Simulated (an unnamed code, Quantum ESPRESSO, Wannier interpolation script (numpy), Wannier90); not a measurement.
# Co: intrinsic Hall effects, part 2 of 2

Aim: the intrinsic anomalous Hall and Nernst conductivities of Co, and how far they are converged.

unnamed code; PBE, plane waves, spinors with spin–orbit coupling; Wannier interpolation.

So far. Step 2 (SCF on spinors): The run ends ferromagnetic, in the typed pattern.

## (4) Sums over the zone

Level of this step: Wannier interpolation of PBE plane-wave DFT on spinors with spin-orbit coupling, norm-conserving fully relativistic potentials; rigid bands, intrinsic parts; majority spin along the axis (Wannier interpolation script (numpy)).

Now the model is summed over the zone. Several meshes show the convergence; the finer ones use the symmetry of the state to skip equivalent points.

A script picks the subspace from the projections, lowers the spread by a short descent, and takes spin and orbital operators from the orthonormalised projections. Pairs of states closer than 0.02 eV are damped in the spin and orbital sums (the key broadening serves the optics alone). Meshes are rounded to multiples of the Wannier mesh, and the results are averaged over the point group, which imposes its zeros and equalities. The tops of the windows are set anew from the energies on the Wannier mesh. The key l_leaves_out drops the listed p shells from the orbital operator. Vectors are given as (σ_yz, σ_zx, σ_xy). The axis is that of the majority spin, which the programs print as a positive magnetization (up less down electrons); the magnetic moment of electrons points against their spin, so papers that count along it give the other sign.

The input, berry.in:

```
seed = w
model = projections
fermi_energy = 18.72775
temperature = 300
threads = 4
electrons = 18
moments = 1.707 0.000 0.000  1.707 0.000 0.000
meshes = 30 30 20  60 60 40  90 90 60
reduce_mesh = true
outer_window = 9.63 65.94
frozen_window = 9.63 21.73
subspace_iterations = 15
spread_steps = 150
start = atomic
l_leaves_out = 3 4  # p shells of the metals
broadening = 0.05
plane = -0.5 -0.0 -0.5  1 0 0  0 0 1
plane_points = 61
node_window = 0.2
node_mesh = 14
tight_binding_limit = true
bands_file = bands.tsv
path = 0 0 0  0.5 -0 0  0.33333333 0.33333333 0  0 0 0  0 0 0.5  0.5 -0 0.5
check_window = 1.5
```

Run with:

```
> python berry.py berry.in
```

What it wrote:

```text
Wannier interpolation of Berry-phase quantities

 bands 92, functions 36, k-points 144 (6 6 4), neighbours 8
 states in the outer window: 56 to 74; frozen: 20 to 24
 subspace: Omega_I = 20.0739 A^2 after 15 iterations; least singular value of the projections 7.87e-02; spread descent 150 steps; share on the trial orbitals 0.9911
 total spread 26.7932 A^2
   n      centre (A)                     spread (A^2)
   1    0.2964    1.9107    1.2843     0.8485
   2    0.2863    1.9005    1.3139     0.8735
   3    0.9168    0.2774    3.2958     0.8960
   4    1.4214    0.1846    3.3548     0.9593
   5    0.0785    1.7306    0.5921     0.9032
   6    0.1055    1.7396    0.6105     0.8445
[...]
sums are averaged over 8 operations of the point group (4 with time reversal)
 Fermi level of the model for 18 electrons at 300 K: 18.7408 eV (+13 meV from the typed one)

 bands on the path within 1.5 eV of the Fermi level: miss against the run's own, r.m.s. 5.4 meV, largest 42 meV (1620 levels)
 model ready after 92 s

 anomalous Hall conductivity at the Fermi level (S/cm)
   mesh            T = 0: yz          zx          xy    |  T: yz          zx          xy       seconds   points summed
   30   30   20       -314.4         0.0         0.0  |      -203.9         0.0         0.0      25.9     18000
   60   60   40       -308.1         0.0         0.0  |      -766.7         0.0         0.0      38.2     26784
   90   90   60       -280.2         0.0         0.0  |      -237.9         0.0         0.0     101.3     73728
 mesh 30 30 20: spin Hall z:xy x:yz y:zx     512.3      20.7      16.8; orbital    1725.4    1925.6    2002.8; Nernst  -1.487   0.000   0.000
 mesh 60 60 40: spin Hall z:xy x:yz y:zx     585.7       3.3     -74.2; orbital    1745.3    1927.7    1991.4; Nernst   1.475   0.000   0.000
 mesh 90 90 60: spin Hall z:xy x:yz y:zx     556.0      13.1     -62.1; orbital    1746.3    1944.8    1995.0; Nernst   1.546   0.000   0.000
 without the off-diagonal position elements, mesh 60 60 40, at T:      -766.4         0.0         0.0
 largest part removed by the averaging on the shifted mesh 30 30 20 (noise of model and mesh): ahc 54, shc 62, ohc 48

 at the Fermi level, T = 300 K: states below 18.001, density of states 1.810 /eV a cell
 anomalous Nernst conductivity yz zx xy (A/(m K)):     1.546     0.000     0.000
 plasma energies xx yy zz (eV):    6.234    6.251    6.478
 spin moment of the model (muB):    3.321    0.000    0.000
 orbital moment about the atoms (muB):   0.1721   0.0000   0.0000
 spin Hall conductivity ((hbar/e) S/cm); rows current, columns field
   x         0.0        0.0        0.0
             0.0        0.0       13.1
             0.0      -26.4        0.0
   y         0.0        0.0    -1036.5
             0.0        0.0        0.0
           -62.1        0.0        0.0
   z         0.0      556.0        0.0
          -638.2        0.0        0.0
             0.0        0.0        0.0
 orbital (atom-centred) Hall conductivity ((hbar/e) S/cm); rows current, columns field
   x         0.0        0.0        0.0
             0.0        0.0     1944.8
             0.0    -1963.1        0.0
   y         0.0        0.0    -2050.9
             0.0        0.0        0.0
          1995.0        0.0        0.0
   z         0.0     1746.3        0.0
         -1674.7        0.0        0.0
             0.0        0.0        0.0
[...]
curvature map on 61 x 61 points: largest |Omega| x y z (A^2)      461.1      264.7      630.7

 touching points of neighbouring bands within 0.2 eV: 40 found (23 s; the search isn't exhaustive)
    k (fractional)              lower band  E-EF (eV)  Chern number
   0.0723  -0.3932  -0.4654       18       0.043 line or unresolved
   0.0235  -0.0291   0.0436       20      -0.098 line or unresolved
   0.0548   0.0065   0.1200       20      -0.041 line or unresolved
  -0.0579   0.0603  -0.1207       20      -0.040 line or unresolved
   0.3603  -0.4008  -0.4619       18       0.105 line or unresolved
  -0.0897  -0.0562  -0.2336       20       0.135 line or unresolved
   0.0758   0.0623  -0.2205       20       0.116       -1
   0.0011   0.0468   0.0384       20      -0.117 line or unresolved
  -0.4041   0.3528  -0.4585       18       0.109 line or unresolved
  -0.3752  -0.0349  -0.4531       18       0.147 line or unresolved
   0.4079  -0.0512  -0.4553       18       0.126 line or unresolved
  -0.0630   0.1762  -0.1027       20      -0.102 line or unresolved
  -0.0760   0.1790   0.1157       20      -0.076 line or unresolved
  -0.0653  -0.3266  -0.4681       18       0.041 line or unresolved
  -0.3991   0.0687  -0.4612       18       0.071 line or unresolved
  -0.0024   0.2132  -0.0333       19      -0.144 line or unresolved
  -0.1245   0.0634  -0.2072       20       0.082 line or unresolved
  -0.0005   0.4399  -0.4994       16      -0.009 line or unresolved
   0.4970   0.1600  -0.4997       17      -0.012 line or unresolved
   0.3209   0.4705  -0.4995       17      -0.103 line or unresolved
   0.3393   0.4341  -0.4995       17      -0.080 line or unresolved
  -0.3412  -0.4195   0.4994       17      -0.089 line or unresolved
   0.2762   0.2707  -0.5000       17      -0.169 line or unresolved
  -0.4950  -0.1579   0.4996       17       0.001 line or unresolved
   0.1135  -0.0538  -0.1929       20       0.056 line or unresolved
  -0.1215  -0.3445  -0.5000       17       0.009 line or unresolved
   0.1667   0.5000  -0.5000       17      -0.043 line or unresolved
  -0.0750   0.3914  -0.4665       18       0.031 line or unresolved
  -0.2809  -0.2674  -0.5000       17      -0.166 line or unresolved
  -0.0466   0.4244  -0.4997       17       0.033 line or unresolved
  -0.3333  -0.5000   0.5000       17      -0.044 line or unresolved
   0.3626  -0.4015  -0.4612       18       0.109 line or unresolved
  -0.5000  -0.3333   0.5000       17      -0.043 line or unresolved
   0.1795  -0.0913  -0.1111       20      -0.084 line or unresolved
  -0.1219   0.0640   0.2041       20       0.075 line or unresolved
   0.4061  -0.3555   0.4566       18       0.119 line or unresolved
  -0.0421  -0.0020  -0.0881       20      -0.071 line or unresolved
  -0.2914   0.3550  -0.4993       17      -0.111 line or unresolved
  -0.4039   0.3388   0.4566       18       0.095 line or unresolved
   0.4120  -0.4140   0.4382       18       0.198 line or unresolved

 done after 316 s
```

The job ended after 5.3 min (4 threads of Arm Neoverse N1, shared host; peak memory 0.77 GiB).

The model follows the run's bands within 1.5 eV of the Fermi energy to 5.4 meV r.m.s. and 42 meV at worst, inside the 50 and 400 meV that were set as limits.

Wannier model against the run's bands. Electronic bands along the path, in eV, zero at the Fermi level of the self-consistent run; # counts the bands kept:

```
point    #16    #17    #18    #19    #20    #21    #22   #23
    Γ  -0.87  -0.53  -0.53  -0.32  -0.19  -0.09  -0.09  1.09
    M  -0.68  -0.57   1.17   1.23   1.33   1.41   2.49  3.25
    K  -0.98  -0.27   0.93   0.93   1.09   5.18   5.63  5.63
    Γ  -0.87  -0.53  -0.53  -0.32  -0.19  -0.09  -0.09  1.09
    A  -1.27  -0.93  -0.93  -0.93  -0.93   0.76   0.76  0.76
    L   0.00   0.21   0.21   1.33   1.33   1.49   1.49  2.13
```

The same for DFT:

```
point    #16    #17    #18    #19    #20    #21    #22   #23
    Γ  -0.87  -0.53  -0.53  -0.32  -0.19  -0.09  -0.09  1.09
    M  -0.68  -0.57   1.17   1.23   1.33   1.41   2.49  3.15
    K  -0.98  -0.27   0.93   0.93   1.09   4.34   5.11  5.11
    Γ  -0.87  -0.53  -0.53  -0.32  -0.19  -0.09  -0.09  1.09
    A  -1.27  -0.93  -0.93  -0.93  -0.93   0.76   0.76  0.77
    L   0.00   0.21   0.21   1.33   1.33   1.49   1.49  2.13
```

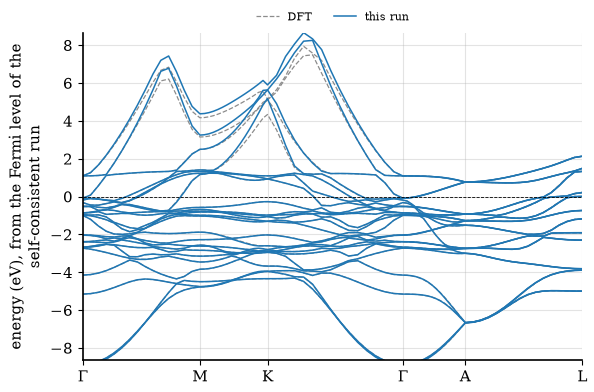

Electronic bands along the path; dashed: DFT.

On the meshes from coarse to fine the Hall conductivity along the spin axis at 300 K reads -204, -767 and -238 S/cm. The last step changes it by about 222 %, so the sum is not converged.

On the meshes from coarse to fine the spin Hall component x:yz at 300 K reads 21, 3 and 13 (hbar/e) S/cm. The value is small, and the last step changes it by about 10.

T = 300 K, mesh [90, 90, 60]. The anomalous Hall conductivity, yz by shift of the Fermi energy, zero at the neutral filling:

```
shift of the Fermi energy (eV)  anomalous Hall conductivity, yz (S/cm)
                         -1.50                                    -590
                         -1.25                                   -1482
                         -1.00                                   -1462
                         -0.75                                   -1763
                         -0.50                                    -934
                         -0.25                                   -1030
                          0.00                                    -238
                          0.25                                   -52.1
                          0.50                                    -130
                          0.75                                     262
                          1.00                                     505
                          1.25                                    1190
                          1.50                                     297
```

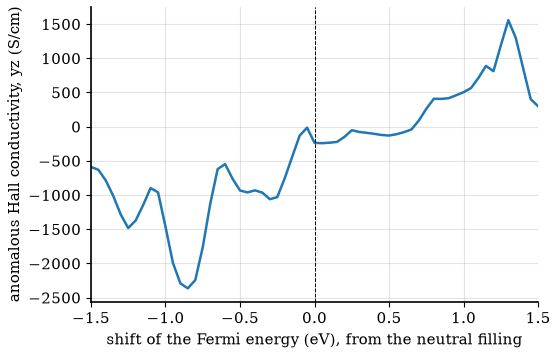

Anomalous Hall conductivity, yz, plotted against shift of the Fermi energy.

T = 300 K, mesh [90, 90, 60]. Spin Hall conductivity, x:yz against shift of the Fermi energy, zero at the neutral filling:

```
shift of the Fermi energy (eV)  spin Hall conductivity, x:yz ((hbar/e) S/cm)
                          -1.4                                          -116
                          -1.2                                           460
                          -1.0                                           194
                          -0.8                                          30.2
                          -0.6                                         -41.5
                          -0.4                                          -149
                          -0.2                                          -127
                           0.0                                          13.1
                           0.2                                         -24.6
                           0.4                                         -17.6
                           0.6                                          29.3
                           0.8                                           211
                           1.0                                           324
                           1.2                                           755
                           1.4                                           539
```

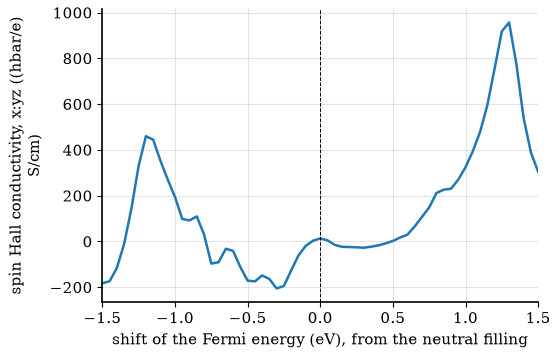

Spin Hall conductivity, x:yz, plotted against shift of the Fermi energy.

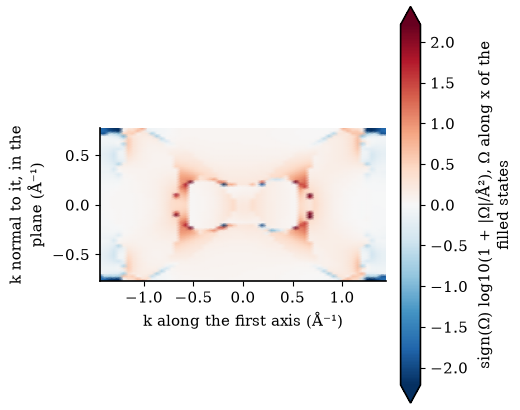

Sign(Ω) log10(1 + |Ω|/Å²), Ω along x of the filled states over k along [1.0, 0.0, 0.0] and k along [0.0, 0.0, 1.0].

Touching points found near the Fermi energy:

```
      k1       k2       k3  lower band of the model  E - EF (eV)  Chern number (0: line or unresolved)
  0.0723  -0.3932  -0.4654                       18        0.043                                     0
  0.0235  -0.0291   0.0436                       20       -0.098                                     0
  0.0548   0.0065     0.12                       20       -0.041                                     0
 -0.0579   0.0603  -0.1207                       20        -0.04                                     0
  0.3603  -0.4008  -0.4619                       18        0.105                                     0
 -0.0897  -0.0562  -0.2336                       20        0.135                                     0
  0.0758   0.0623  -0.2205                       20        0.116                                    -1
  0.0011   0.0468   0.0384                       20       -0.117                                     0
 -0.4041   0.3528  -0.4585                       18        0.109                                     0
 -0.3752  -0.0349  -0.4531                       18        0.147                                     0
  0.4079  -0.0512  -0.4553                       18        0.126                                     0
  -0.063   0.1762  -0.1027                       20       -0.102                                     0
  -0.076    0.179   0.1157                       20       -0.076                                     0
 -0.0653  -0.3266  -0.4681                       18        0.041                                     0
 -0.3991   0.0687  -0.4612                       18        0.071                                     0
 -0.0024   0.2132  -0.0333                       19       -0.144                                     0
 -0.1245   0.0634  -0.2072                       20        0.082                                     0
-5.00e-4   0.4399  -0.4994                       16       -0.009                                     0
   0.497     0.16  -0.4997                       17       -0.012                                     0
  0.3209   0.4705  -0.4995                       17       -0.103                                     0
  0.3393   0.4341  -0.4995                       17        -0.08                                     0
 -0.3412  -0.4195   0.4994                       17       -0.089                                     0
  0.2762   0.2707     -0.5                       17       -0.169                                     0
  -0.495  -0.1579   0.4996                       17        0.001                                     0
  0.1135  -0.0538  -0.1929                       20        0.056                                     0
 -0.1215  -0.3445     -0.5                       17        0.009                                     0
  0.1667      0.5     -0.5                       17       -0.043                                     0
  -0.075   0.3914  -0.4665                       18        0.031                                     0
 -0.2809  -0.2674     -0.5                       17       -0.166                                     0
 -0.0466   0.4244  -0.4997                       17        0.033                                     0
 -0.3333     -0.5      0.5                       17       -0.044                                     0
  0.3626  -0.4015  -0.4612                       18        0.109                                     0
    -0.5  -0.3333      0.5                       17       -0.043                                     0
  0.1795  -0.0913  -0.1111                       20       -0.084                                     0
 -0.1219    0.064   0.2041                       20        0.075                                     0
  0.4061  -0.3555   0.4566                       18        0.119                                     0
 -0.0421   -0.002  -0.0881                       20       -0.071                                     0
 -0.2914    0.355  -0.4993                       17       -0.111                                     0
 -0.4039   0.3388   0.4566                       18        0.095                                     0
   0.412   -0.414   0.4382                       18        0.198                                     0
```

## (5) The same on the program's own minimised functions

The Hall conductivity doesn't hang on the choice of functions if both span the same states, so a second set is a check.

The input, berry.in:

```
seed = w
model = tb_file
fermi_energy = 18.72775
temperature = 300
threads = 4
electrons = 18
moments = 1.707 0.000 0.000  1.707 0.000 0.000
meshes = 30 30 20  60 60 40
all_quantities = false
reduce_mesh = true
bands_file = bands.tsv
path = 0 0 0  0.5 -0 0  0.33333333 0.33333333 0  0 0 0  0 0 0.5  0.5 -0 0.5
check_window = 1.5
```

Run with:

```
> python berry.py berry.in
```

What it wrote:

```text
Wannier interpolation of Berry-phase quantities

 model read from w_tb: 36 functions, 323 lattice vectors, mesh 6 6 4
 total spread 23.3346 A^2
   n      centre (A)                     spread (A^2)
   1    0.4446    2.2228    1.0174     0.7952
   2   -0.4447    2.2229    1.0179     0.7952
   3    1.6985   -0.0523    3.0526     0.7952
   4    0.8088   -0.0522    3.0535     0.7953
   5    0.0020    1.4558    1.4875     0.8870
   6   -0.0018    1.4558    1.4900     0.8888
[...]
sums are averaged over 8 operations of the point group (4 with time reversal)
 Fermi level of the model for 18 electrons at 300 K: 18.7406 eV (+13 meV from the typed one)

 bands on the path within 1.5 eV of the Fermi level: miss against the run's own, r.m.s. 3.2 meV, largest 30 meV (1624 levels)
 model ready after 8 s

 anomalous Hall conductivity at the Fermi level (S/cm)
   mesh            T = 0: yz          zx          xy    |  T: yz          zx          xy       seconds   points summed
   30   30   20       -441.5         0.0         0.0  |      -234.4         0.0         0.0      10.8     18000
   60   60   40       -336.8         0.0         0.0  |      -279.7         0.0         0.0      15.4     26784
 largest part removed by the averaging on the shifted mesh 30 30 20 (noise of model and mesh): ahc 10

 at the Fermi level, T = 300 K: states below 17.995, density of states 1.773 /eV a cell
 anomalous Nernst conductivity yz zx xy (A/(m K)):     0.083     0.000     0.000

[...]
done after 34 s
```

It took 35 s on 4 threads; peak memory 0.45 GiB.

Numbers from this step:

```
miss along the path near the Fermi energy, r.m.s. : 0.003163 eV
total spread                                      : 23.33 Å²
```

On the same mesh the Hall value goes from -767 to -280 S/cm, a change of 64 %, on a mesh that isn't converged, so noise and choice aren't told apart. The Nernst value goes from 1.5 to 0.083 A/(m K).

## (6) Summary of results

```json
{"state": "ferromagnetic", "anomalous Hall conductivity at 300 K (yz, zx, xy)": "-238, 0, 0 S/cm", "anomalous Nernst conductivity at 300 K": "1.6, 0, 0 A/(m K), in doubt", "spin Hall conductivity x:yz (spin:current,field) at 300 K": "13 (hbar/e) S/cm", "Wannier functions": "36, miss along the path 5.4 meV r.m.s. near the Fermi energy"}
```

In words: At 300 K the intrinsic Hall conductivity along the spin axis is -238 S/cm (in doubt, see below). The spin Hall conductivity x:yz is 13 (hbar/e) S/cm (in doubt, see below). Two sets of Wannier functions give Hall values 64 % apart on the same mesh. In doubt: the Hall value (not converged in the mesh), the Nernst value (the coarsest mesh lies far off, so two meshes alone agree; on a common mesh another Wannier model of this state gives 0.0827 against 1.48 for one component) and the spin Hall value (on the coarsest mesh the averaging over the point group removed a part that isn't small against it). A shift of the Fermi energy by ±0.1 eV moves the largest component between -242 and -14.9 S/cm, so doping, disorder or another functional can change it much. The curvature is concentrated in small spots (up to 461 Å² on the map), which is why the sums need dense meshes. The search found 1 touching points with a Chern number within 0.2 eV of the Fermi energy; their charges sum to -1, so the list is not whole. The program's own scan, at 0 K and at its own Fermi energy (-14 meV from the script's), gives (-175, 1, 2) S/cm (its stated error, up to 3.7, counts the sum alone), 105 S/cm from the script's 0 K value on the finest mesh. The script's fixed mesh converges poorly at 0 K, and the two use different Wannier functions. A chain in a second program was run too; it failed a check of its levels or files and is left out. In the results only the spin Hall component with the spin along the moments is given; where spin–orbit splittings are small, it also hangs on the damping of close pairs (0.02 eV here). Only the intrinsic part is computed; wherever there are carriers, scattering adds side-jump and skew parts of either sign. The typed magnetic state was kept.

[Logs and program files are shortened in this print: banners, set-up blocks, solver, clock and traceback lines can be left out without a mark of their own.]

[Logs are printed without paths, hosts, clocks, repeated set-up lines and the standing remarks that a program may print on its own settings, such as how far it seeks lower states.]

[Hosts, paths, dates, database ids (printed as entryN), source tags and the programs' standing remarks are cut or masked in the printed files.]

[Where a cell is said to come from a database of computed structures, the database is the Materials Project.]

[Lattice constants of own cells that a recipe calls measured were typed without a cited source.]

[This study's Quantum ESPRESSO runs used version 7.5.]
